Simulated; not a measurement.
## AlLiHCl: single-point calculation

The run: single-point calculation of AlLiHCl. Method and program: RKS PBE-D4/def2-TZVPP.

The geometry comes from this level: PBE0-D4/def2-TZVP.

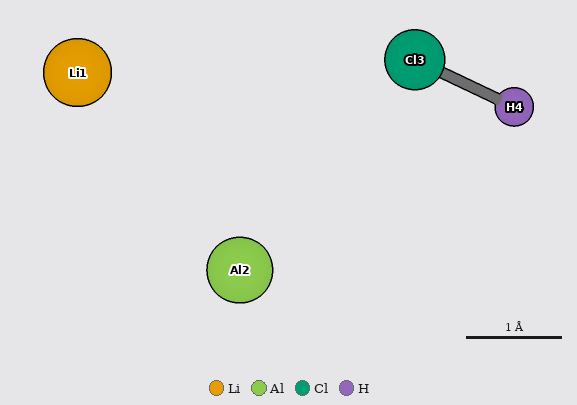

*The input geometry (ball-and-stick view, seen at a tilt; atoms are numbered from 1 in the order of the input). Sticks mark near contacts.*

Input file:
```yaml
crystal:
  periodic: [false, false, false]
  atoms:
    - {symbol: Li, position_ang: [-2.362607, -1.167756, 0.963078]}
    - {symbol: Al, position_ang: [0.544517, -1.433662, 0.815298]}
    - {symbol: Cl, position_ang: [0.375873, 1.061769, -0.686821]}
    - {symbol: H, position_ang: [1.579869, 1.384245, -1.011543]}
basis:
  gaussian: {orbitals: def2-TZVPP}
hamiltonian: {xc: pbe, dispersion: d4}
```

Hardware: 2 threads of Arm Neoverse V2, 23 GiB of memory available, shared host.

Command:
```bash
dft run in.yaml --threads 2 --pin off --events-out ev --progress --plain --max-ram 4352MiB
```

Output:
```
Functional definition: PBE
  name "PBE"
  cite "Perdew, Burke & Ernzerhof, Phys. Rev. Lett. 77, 3865 (1996) doi:10.1103/PhysRevLett.77.3865"
  parent pbe
  parameter kappa = 0.804
  parameter beta = 0.06672455060314922
  exchange = pbe_x(kappa = kappa, mu = beta*pi^2/3)
  correlation = pbe_c(beta = beta)
767 factors; their error is unknown
mean field evaluation 1: about -19329.1040 eV, gradient 1.2e1 eV
mean field evaluation 2: about -19326.2867 eV, gradient 2.0e1 eV
mean field evaluation 4: about -19329.8471 eV, gradient 1.3e0 eV
mean field evaluation 8: about -19329.8628 eV, gradient 1.1e-1 eV
mean field evaluation 16: about -19329.8516 eV, gradient 6.0e-5 eV
mean field evaluation 32: about -19327.4535 eV, gradient 3.8e0 eV
mean field -19329.85155735 eV, -710.3589424887 hartree, gradient 6.0e-5 eV, S^2 0.000000; 1 other end points of the search recorded, 0 dependent functions left out
reference -19329.85159732 eV, -710.3589439576 hartree; 17, 17 occupied and 100, 100 virtual orbitals, 767 factors
Total energy: -19329.94175740 eV, -710.3622572795 hartree
```

Summary:

- outcome: converged
- total energy: −19329.9418 eV
- mean-field energy: −19329.8516 eV
- dispersion energy: −0.0902 eV
- SCF solution under orbital rotations: stable
- wall time: 1.3 s (CPU time 2.4 s)
- peak memory: 0.12 GiB
